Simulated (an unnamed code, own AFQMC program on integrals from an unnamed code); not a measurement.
# NbSiH3 (singlet): AFQMC on the coupled-cluster ladder at distance Si2–H3 = 2.829 Å, def2-SVP

Aim: compute NbSiH3 (singlet) with auxiliary-field quantum Monte Carlo on the same integrals as coupled cluster, and set the energies side by side.

Program: unnamed code, Gaussian basis, and an in-house AFQMC program on its integrals; all values are calculated. Level of theory: def2-SVP, frozen cores. These are calculated values, not measurements.

The runs, in order: PBE (unrestricted); CCSD(T) on RHF; CCSDT(Q) on RHF; r2SCAN (unrestricted); PBE0 (unrestricted); B3LYP (unrestricted); wB97M-V (unrestricted); B2PLYP (unrestricted); Phaseless AFQMC, single-determinant trial on RHF; UHF; CCSD(T) on UHF; Phaseless AFQMC, CISD trial on UHF; Phaseless AFQMC, single-determinant trial on UHF.

5 further runs of the same task are left out: 3 for a known fault of the program, 2 that didn't finish.

## (1) What is computed

The geometry derives from a PBE0/def2-TZVP stationary point (not a proven minimum). One bond is set to the value named and the two fragments are kept rigid. No spin-orbit coupling is included. Elements past krypton take def2 core potentials.

5 atoms, charge 0, spin multiplicity 1.

Atoms are counted from 1 here; the program's logs count them from 0.

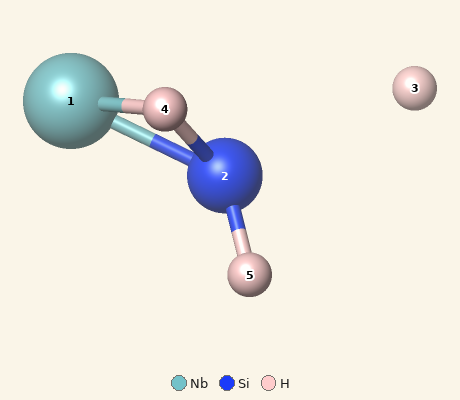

The geometry (niobium teal, silicon blue, hydrogen pink); atoms are numbered from 1 in the order of the file.

## (2) PBE (unrestricted)

File in.yaml:

```yaml
crystal:
  periodic: [false, false, false]
  atoms:
    - {symbol: Nb, position_ang: [-0.000671, -0.008391, 0.592622]}
    - {symbol: Si, position_ang: [-0.053926, -0.008391, -1.714380]}
    - {symbol: H, position_ang: [0.182534, 2.196850, -3.470580]}
    - {symbol: H, position_ang: [1.310041, -0.008391, -0.735766]}
    - {symbol: H, position_ang: [0.071834, -1.181236, -2.648406]}
basis:
  gaussian: {orbitals: def2-SVP}
magnetization: {spin_polarized: true, initial_magnetization: 0}
hamiltonian: {xc: {name: PBE}}
output: {orbitals: {seedname: orbitals}}
```

The run is started by

```sh
$ dft run in.yaml --threads 1 --pin off --events-out ev --progress --plain --max-ram 5120MiB --backend cpu
```

What it wrote:

```text
Functional definition: PBE
  name "PBE"
  cite "Perdew, Burke & Ernzerhof, Phys. Rev. Lett. 77, 3865 (1996) doi:10.1103/PhysRevLett.77.3865"
  parent pbe
  parameter kappa = 0.804
  parameter beta = 0.06672455060314922
  exchange = pbe_x(kappa = kappa, mu = beta*pi^2/3)
  correlation = pbe_c(beta = beta)
647 factors; their error is unknown
mean field evaluation 1: about -9458.5768 eV, gradient 2.2e1 eV
mean field evaluation 2: about -9445.8383 eV, gradient 4.6e1 eV
mean field evaluation 4: about -9461.8807 eV, gradient 7.0e0 eV
mean field evaluation 8: about -9461.8808 eV, gradient 7.0e0 eV
mean field evaluation 16: about -9462.4362 eV, gradient 2.6e-2 eV
mean field evaluation 32: about -9462.9049 eV, gradient 1.1e0 eV
mean field evaluation 64: about -9463.2817 eV, gradient 2.1e-6 eV
mean field evaluation 96: about -9463.3090 eV, gradient 2.4e-1 eV
mean field evaluation 128: about -9463.2850 eV, gradient 3.8e-1 eV
mean field evaluation 160: about -9463.2244 eV, gradient 3.7e-2 eV
mean field evaluation 192: about -9463.2989 eV, gradient 1.6e-1 eV
mean field evaluation 224: about -9461.0540 eV, gradient 6.6e0 eV
mean field evaluation 256: about -9462.2831 eV, gradient 2.5e0 eV
mean field evaluation 288: about -9463.2231 eV, gradient 1.8e-1 eV
mean field -9463.29038301 eV, -347.7695071271 hartree, gradient 2.0e-6 eV, S^2 1.868928; 17 other end points of the search recorded, 0 dependent functions left out
reference -9463.29042866 eV, -347.7695088046 hartree; 15, 15 occupied and 49, 49 virtual orbitals, 647 factors
Total energy: -9463.29042866 eV, -347.7695088046 hartree
```

It took 25 s on 1 thread of AMD EPYC 7R13 (Zen 3), shared host; peak memory 1.6 GiB.

From the report: ⟨S²⟩ of the determinant 1.869 (pure singlet: 0.00). The determinant is far from a pure spin state, so its energy mixes those of several spin states (harmless only where they are near-degenerate, as at dissociation).

## (3) CCSD(T) on RHF

in.yaml: that of step 2 with these lines changed.

```diff
@@ -10,4 +10,3 @@
   gaussian: {orbitals: def2-SVP}
-magnetization: {spin_polarized: true, initial_magnetization: 0}
-hamiltonian: {xc: {name: PBE}}
-output: {orbitals: {seedname: orbitals}}
+magnetization: {spin_polarized: false}
+correlation: {method: ccsd_t, electrons: outside_noble_gas, hamiltonian_folder: ham}
```

The run is started by

```sh
$ dft run in.yaml --threads 1 --pin off --events-out ev --progress --plain --max-ram 15360MiB --backend cuda --devices 0, --max-vram 18GiB
```

What it wrote, shortened:

```text
Functional definition: HF
  name "HF"
  cite "Fock, Z. Phys. 61, 126 (1930) doi:10.1007/BF01340294"
  parent pbe
[...]
652 factors; integrals over basis functions are off by at most 1.1e-3 eV
[...]
mean field -9432.39536855 eV, -346.6341362871 hartree, gradient 2.6e-6 eV, S^2 0.000000; 16 other end points of the search recorded, 0 dependent functions left out; unrestricted orbitals would lower it
[...]
determinant -9432.39536855 eV, -346.6341362871 hartree, with singles and doubles -9439.74228969 eV, -346.9041306590 hartree
determinant -9431.77758752 eV, -346.6114332530 hartree, with singles and doubles -9439.05304473 eV, -346.8788013737 hartree
determinant -9431.71538382 eV, -346.6091473090 hartree, with singles and doubles -9439.22806688 eV, -346.8852333193 hartree
determinant -9431.57889693 eV, -346.6041315082 hartree, with singles and doubles -9439.00629908 eV, -346.8770835028 hartree
determinant -9432.39536855 eV, -346.6341362871 hartree, with singles and doubles -9439.95220455 eV, -346.9118448877 hartree
determinant -9431.71538382 eV, -346.6091473090 hartree, with singles and doubles -9439.38065525 eV, -346.8908408385 hartree
[...]
unrestricted determinant -9434.65856336 eV, -346.7173071621 hartree, S^2 2.5146
9 core orbitals not correlated: weight in the atoms' cores, before any rotation towards them, 0.998 or more for the frozen orbitals, at most 0.001 for the correlated occupied ones
reference -9432.39536855 eV, -346.6341362871 hartree; 6, 6 occupied and 49, 49 virtual orbitals, 652 factors
second order -5.89500760 eV of doubles, -0.00000000 eV of singles
cycle   1  -7.55683502 eV  change    9.7e-7 eV  update   7.7e-6
[...]
cycle   6  -7.55683154 eV  change    2.1e-6 eV  update   4.0e-6
perturbative correction -0.97116088 eV, -0.0356895039 hartree
Total energy: -9440.92336097 eV, -346.9475342280 hartree
```

Wall time 42 s (1 × NVIDIA H100 80GB HBM3 with 1 thread of AMD EPYC 7R13 (Zen 3), shared host); peak host memory 1.6 GiB.

From the report: correlation -8.5280 eV; T1 0.247; largest double amplitude 0.24.

This run also writes the integrals to the folder ham.

## (4) CCSDT(Q) on RHF

in.yaml: that of step 3 with these lines changed.

```diff
@@ -11,2 +11,2 @@
 magnetization: {spin_polarized: false}
-correlation: {method: ccsd_t, electrons: outside_noble_gas, hamiltonian_folder: ham}
+correlation: {method: ccsdt_q, electrons: outside_noble_gas}
```

Same command.

What it wrote, shortened:

```text
Functional definition: HF
  name "HF"
  cite "Fock, Z. Phys. 61, 126 (1930) doi:10.1007/BF01340294"
  parent pbe
[...]
1110 factors; integrals over basis functions are off by at most 1.7e-7 eV
[...]
mean field -9432.39540590 eV, -346.6341376597 hartree, gradient 2.5e-6 eV, S^2 0.000000; 16 other end points of the search recorded, 0 dependent functions left out; unrestricted orbitals would lower it
[...]
determinant -9432.39540590 eV, -346.6341376597 hartree, with singles and doubles -9439.74231148 eV, -346.9041314598 hartree
determinant -9431.77762573 eV, -346.6114346571 hartree, with singles and doubles -9439.05307950 eV, -346.8788026516 hartree
determinant -9431.71541487 eV, -346.6091484501 hartree, with singles and doubles -9439.22809436 eV, -346.8852343293 hartree
determinant -9431.57893389 eV, -346.6041328668 hartree, with singles and doubles -9439.00633230 eV, -346.8770847237 hartree
determinant -9432.39540590 eV, -346.6341376597 hartree, with singles and doubles -9439.95223289 eV, -346.9118459292 hartree
determinant -9431.71541487 eV, -346.6091484501 hartree, with singles and doubles -9439.38068831 eV, -346.8908420534 hartree
[...]
unrestricted determinant -9434.65860902 eV, -346.7173088403 hartree, S^2 2.5146
9 core orbitals not correlated: weight in the atoms' cores, before any rotation towards them, 0.998 or more for the frozen orbitals, at most 0.001 for the correlated occupied ones
reference -9432.39540590 eV, -346.6341376597 hartree; 6, 6 occupied and 49, 49 virtual orbitals, 1110 factors
second order -5.89503624 eV of doubles, -0.00000000 eV of singles
cycle   1  -6.47665251 eV  change   -5.8e-1 eV  update   1.7e-1
[...]
cycle  32  -8.28140667 eV  change    7.6e-7 eV  update   1.0e-6
perturbative correction -0.41560799 eV, -0.0152733119 hartree
WARN: the results are in doubt because among natural orbitals the method converges to other amplitudes
Total energy: -9441.09242056 eV, -346.9537470534 hartree
In doubt: among natural orbitals the method converges to other amplitudes
```

Wall time 34 s (1 × NVIDIA H100 80GB HBM3 with 1 thread of AMD EPYC 7R13 (Zen 3), shared host); peak host memory 1.6 GiB.

From the report: correlation -8.6970 eV; T1 0.285; largest double amplitude 0.33. The program marks this result as in doubt; its last lines say why.

## (5) r2SCAN (unrestricted)

in.yaml: that of step 4 with these lines changed.

```diff
@@ -10,3 +10,3 @@
   gaussian: {orbitals: def2-SVP}
-magnetization: {spin_polarized: false}
-correlation: {method: ccsdt_q, electrons: outside_noble_gas}
+magnetization: {spin_polarized: true, initial_magnetization: 0}
+hamiltonian: {xc: {name: r2SCAN}}
```

The run is started by

```sh
$ dft run in.yaml --threads 1 --pin off --events-out ev --progress --plain --max-ram 5120MiB --backend cpu
```

What it wrote, shortened:

```text
Functional definition: r2SCAN
  name "r2SCAN"
  cite "Furness, Kaplan, Ning, Perdew & Sun, J. Phys. Chem. Lett. 11, 8208 (2020) doi:10.1021/acs.jpclett.0c02405"
  cite "Furness, Kaplan, Ning, Perdew & Sun, J. Phys. Chem. Lett. 11, 9248 (2020) doi:10.1021/acs.jpclett.0c03077"
  parent r2scan
[...]
647 factors; their error is unknown
[...]
mean field -9466.99675711 eV, -347.9057138628 hartree, gradient 2.7e-6 eV, S^2 2.066087; 19 other end points of the search recorded, 0 dependent functions left out
reference -9466.99678170 eV, -347.9057147667 hartree; 15, 15 occupied and 49, 49 virtual orbitals, 647 factors
Total energy: -9466.99678170 eV, -347.9057147667 hartree
```

Wall time 65 s (1 thread of AMD EPYC 7R13 (Zen 3), shared host); peak memory 1.6 GiB.

From the report: ⟨S²⟩ of the determinant 2.066 (pure singlet: 0.00). The determinant is far from a pure spin state, so its energy mixes those of several spin states (harmless only where they are near-degenerate, as at dissociation).

## (6) PBE0 (unrestricted)

in.yaml: that of step 5 with these lines changed.

```diff
@@ -11,2 +11,3 @@
 magnetization: {spin_polarized: true, initial_magnetization: 0}
-hamiltonian: {xc: {name: r2SCAN}}
+hamiltonian: {xc: {name: PBE0}}
+output: {orbitals: {seedname: orbitals}}
```

Same command.

What it wrote, shortened:

```text
Functional definition: PBE0
  name "PBE0"
  cite "Adamo & Barone, J. Chem. Phys. 110, 6158 (1999) doi:10.1063/1.478522"
  cite "Perdew, Burke & Ernzerhof, Phys. Rev. Lett. 77, 3865 (1996) doi:10.1103/PhysRevLett.77.3865"
  parent pbe
[...]
652 factors; integrals over basis functions are off by at most 1.1e-3 eV
[...]
mean field -9463.07136465 eV, -347.7614583506 hartree, gradient 1.7e-6 eV, S^2 2.028727; 22 other end points of the search recorded, 0 dependent functions left out
reference -9463.07139932 eV, -347.7614596249 hartree; 15, 15 occupied and 49, 49 virtual orbitals, 652 factors
Total energy: -9463.07139932 eV, -347.7614596249 hartree
```

Wall time 35 s (1 thread of AMD EPYC 7R13 (Zen 3), shared host); peak memory 1.6 GiB.

From the report: ⟨S²⟩ of the determinant 2.029 (pure singlet: 0.00). The determinant is far from a pure spin state, so its energy mixes those of several spin states (harmless only where they are near-degenerate, as at dissociation).

## (7) B3LYP (unrestricted)

in.yaml: that of step 6 with these lines changed.

```diff
@@ -11,3 +11,2 @@
 magnetization: {spin_polarized: true, initial_magnetization: 0}
-hamiltonian: {xc: {name: PBE0}}
-output: {orbitals: {seedname: orbitals}}
+hamiltonian: {xc: {name: B3LYP}}
```

Same command.

What it wrote, shortened:

```text
Functional definition: B3LYP
  name "B3LYP"
  cite "Stephens, Devlin, Chabalowski & Frisch, J. Phys. Chem. 98, 11623 (1994) doi:10.1021/j100096a001"
  cite "Becke, Phys. Rev. A 38, 3098 (1988) doi:10.1103/PhysRevA.38.3098"
  cite "Lee, Yang & Parr, Phys. Rev. B 37, 785 (1988) doi:10.1103/PhysRevB.37.785"
  cite "Vosko, Wilk & Nusair, Can. J. Phys. 58, 1200 (1980) doi:10.1139/p80-159"
[...]
652 factors; integrals over basis functions are off by at most 1.1e-3 eV
[...]
mean field -9467.98921893 eV, -347.9421861620 hartree, gradient 8.5e-6 eV, S^2 1.916888; 18 other end points of the search recorded, 0 dependent functions left out
reference -9467.98947003 eV, -347.9421953898 hartree; 15, 15 occupied and 49, 49 virtual orbitals, 652 factors
Total energy: -9467.98947003 eV, -347.9421953898 hartree
```

It took 34 s on 1 thread of AMD EPYC 7R13 (Zen 3), shared host; peak memory 1.6 GiB.

From the report: ⟨S²⟩ of the determinant 1.917 (pure singlet: 0.00). The determinant is far from a pure spin state, so its energy mixes those of several spin states (harmless only where they are near-degenerate, as at dissociation).

## (8) wB97M-V (unrestricted)

in.yaml: that of step 7 with these lines changed.

```diff
@@ -11,2 +11,3 @@
 magnetization: {spin_polarized: true, initial_magnetization: 0}
-hamiltonian: {xc: {name: B3LYP}}
+hamiltonian: {xc: {name: wB97M-V}}
+output: {orbitals: {seedname: orbitals}}
```

Same command.

What it wrote, shortened:

```text
Functional definition: wB97M-V
  name "wB97M-V"
  cite "Mardirossian & Head-Gordon, J. Chem. Phys. 144, 214110 (2016) doi:10.1063/1.4952647"
  cite "Becke, J. Chem. Phys. 107, 8554 (1997) doi:10.1063/1.475007"
  cite "Vydrov & Van Voorhis, J. Chem. Phys. 133, 244103 (2010) doi:10.1063/1.3521275"
  # Of w^i u^j: cxij and so on, Table III.
[...]
  gx(w, u) = 1 - cx + cx01*u + cx10*w
  gss(w, u) = css00 + css04*u^4 + css10*w + css20*w^2 + css43*w^4*u^3
  gos(w, u) = cos00 + cos10*w + (cos20 + cos21*u)*w^2 + (cos60 + cos61*u)*w^6
[...]
      + integral(e_c_pw_mod_opposite_spin*gos(b97_w_opposite, b97_u_opposite)) + vv10(b, c)
652 factors; integrals over basis functions are off by at most 1.1e-3 eV
218 factors; integrals over basis functions are off by at most 2.1e-5 eV
[...]
mean field -9463.01694747 eV, -347.7594585564 hartree, gradient 6.3e-6 eV, S^2 1.814238; 18 other end points of the search recorded, 0 dependent functions left out
reference -9463.01699706 eV, -347.7594603787 hartree; 15, 15 occupied and 49, 49 virtual orbitals, 652 factors
Total energy: -9463.01699706 eV, -347.7594603787 hartree
```

Run time: 2 min. Hardware: 1 thread of AMD EPYC 7R13 (Zen 3), shared host; peak memory 1.6 GiB.

From the report: ⟨S²⟩ of the determinant 1.814 (pure singlet: 0.00). The determinant is far from a pure spin state, so its energy mixes those of several spin states (harmless only where they are near-degenerate, as at dissociation).

## (9) B2PLYP (unrestricted)

in.yaml: that of step 8 with these lines changed.

```diff
@@ -11,3 +11,3 @@
 magnetization: {spin_polarized: true, initial_magnetization: 0}
-hamiltonian: {xc: {name: wB97M-V}}
-output: {orbitals: {seedname: orbitals}}
+hamiltonian: {xc: {name: B2PLYP}}
+correlation: {electrons: outside_noble_gas}
```

The command is unchanged.

What it wrote, shortened:

```text
Functional definition: B2PLYP
  name "B2PLYP"
  cite "Grimme, J. Chem. Phys. 124, 034108 (2006) doi:10.1063/1.2148954"
  cite "Becke, Phys. Rev. A 38, 3098 (1988) doi:10.1103/PhysRevA.38.3098"
  cite "Lee, Yang & Parr, Phys. Rev. B 37, 785 (1988) doi:10.1103/PhysRevB.37.785"
[...]
652 factors; integrals over basis functions are off by at most 1.1e-3 eV
[...]
mean field -9456.16874458 eV, -347.5077917421 hartree, gradient 2.8e-6 eV, S^2 2.150895; 20 other end points of the search recorded, 0 dependent functions left out
9 core orbitals not correlated: weight in the atoms' cores, before any rotation towards them, 0.999 or more for the frozen orbitals, at most 0.001 for the correlated occupied ones
reference -9456.16890394 eV, -347.5077975984 hartree; 6, 6 occupied and 49, 49 virtual orbitals, 652 factors
second order -7.06860924 eV of doubles, -0.00000000 eV of singles
Total energy: -9458.07742844 eV, -347.5779345799 hartree
```

Run time: 52 s. Hardware: 1 thread of AMD EPYC 7R13 (Zen 3), shared host; peak memory 1.6 GiB.

From the report: ⟨S²⟩ of the determinant 2.151 (pure singlet: 0.00). The determinant is far from a pure spin state, so its energy mixes those of several spin states (harmless only where they are near-degenerate, as at dissociation).

## (10) Phaseless AFQMC, single-determinant trial on RHF

It reads the integrals that the CCSD(T) run on this determinant wrote.

The run is started by

```sh
$ afqmc ham --method phaseless --trial hf --walkers 4000 --populations 20 --least-time 40 --time-step 0.005 --steps-per-block 20 --equilibration-blocks 160 --max-blocks 4000 --target-error 0.0021000000000000003 --factor-cut 1e-05 --seed 1206 --taylor-order 6
```

What it wrote:

```text
orbitals 55  electrons 6 6  factors 458 of 652
reference energy -346.63413629 Eh
CCSD correlation -0.27770869 Eh in 70 cycles, weight of the determinant in the CISD state 0.2946
energy of the start -346.634136 Eh
 block  time / (1/Eh)  mean weight  energy / Eh
     1     0.100  1.0006  -346.672360
     2     0.200  1.0009  -346.703567
     3     0.300  1.0013  -346.729076
     4     0.400  1.0014  -346.749901
     5     0.500  1.0015  -346.767316
     6     0.600  1.0010  -346.782505
     7     0.700  1.0010  -346.795748
     8     0.800  1.0009  -346.807201
     9     0.900  1.0007  -346.816441
    10     1.000  1.0006  -346.823360
    13     1.300  1.0004  -346.842667
    19     1.900  1.0002  -346.863710
    25     2.500  1.0001  -346.880527
    31     3.100  0.9999  -346.886058
    37     3.700  1.0000  -346.889516
    43     4.300  0.9996  -346.894039
    49     4.900  0.9999  -346.911182
    55     5.500  0.9999  -346.909327
    61     6.100  1.0000  -346.907368
    67     6.700  0.9998  -346.907875
    73     7.300  0.9999  -346.912545
    79     7.900  1.0000  -346.919225
    85     8.500  1.0001  -346.912329
    91     9.100  1.0001  -346.919474
    97     9.700  0.9999  -346.917545
   103    10.300  1.0000  -346.915278
   109    10.900  1.0000  -346.911942
   115    11.500  1.0000  -346.915962
   121    12.100  0.9999  -346.921151
   127    12.700  1.0000  -346.919471
   133    13.300  0.9999  -346.916709
   139    13.900  0.9998  -346.916122
   145    14.500  0.9999  -346.919461
   151    15.100  1.0001  -346.921920
   157    15.700  1.0002  -346.929751
   163    16.300  0.9997  -346.917609
   169    16.900  1.0002  -346.911477
   175    17.500  1.0003  -346.914341
   181    18.100  1.0001  -346.918528
   187    18.700  0.9997  -346.913377
   193    19.300  1.0001  -346.918107
   199    19.900  0.9994  -346.921311
   205    20.500  0.9998  -346.920544
   211    21.100  0.9999  -346.920859
   217    21.700  0.9997  -346.919793
   223    22.300  1.0000  -346.923712
   229    22.900  1.0000  -346.920051
   235    23.500  0.9999  -346.914754
error from the spread of 20 populations
energy -346.917958 +/- 0.001416 Eh
```

Energy -9440.1186 ± 0.0385 eV. Caveats: constraint bias not in the error.

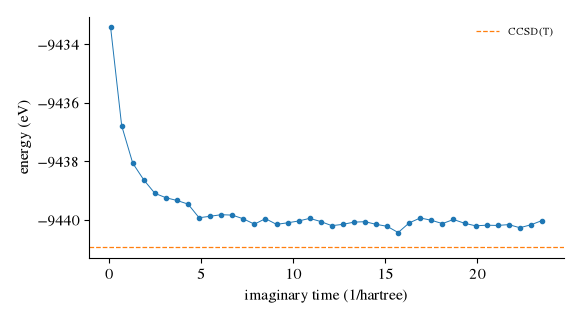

Block energies along the walk.

## (11) UHF

in.yaml: that of step 9 with these lines changed.

```diff
@@ -11,3 +11,3 @@
 magnetization: {spin_polarized: true, initial_magnetization: 0}
-hamiltonian: {xc: {name: B2PLYP}}
-correlation: {electrons: outside_noble_gas}
+hamiltonian: {xc: hf}
+output: {orbitals: {seedname: orbitals}}
```

The run is started by

```sh
$ dft run in.yaml --threads 1 --pin off --events-out ev --progress --plain --max-ram 15360MiB --backend cuda --devices 0, --max-vram 18GiB
```

What it wrote, shortened:

```text
Functional definition: HF
  name "HF"
  cite "Fock, Z. Phys. 61, 126 (1930) doi:10.1007/BF01340294"
  parent pbe
[...]
652 factors; integrals over basis functions are off by at most 1.1e-3 eV
[...]
mean field -9434.65856336 eV, -346.7173071621 hartree, gradient 4.7e-6 eV, S^2 2.514628; 18 other end points of the search recorded, 0 dependent functions left out
reference -9434.65856336 eV, -346.7173071621 hartree; 15, 15 occupied and 49, 49 virtual orbitals, 652 factors
Total energy: -9434.65856336 eV, -346.7173071621 hartree
```

It took 34 s on 1 × NVIDIA H100 80GB HBM3 with 1 thread of AMD EPYC 7R13 (Zen 3), shared host; peak host memory 1.6 GiB.

From the report: ⟨S²⟩ of the determinant 2.515 (pure singlet: 0.00). The determinant is far from a pure spin state, so its energy mixes those of several spin states (harmless only where they are near-degenerate, as at dissociation).

(Part 1 of 2 ends here.)
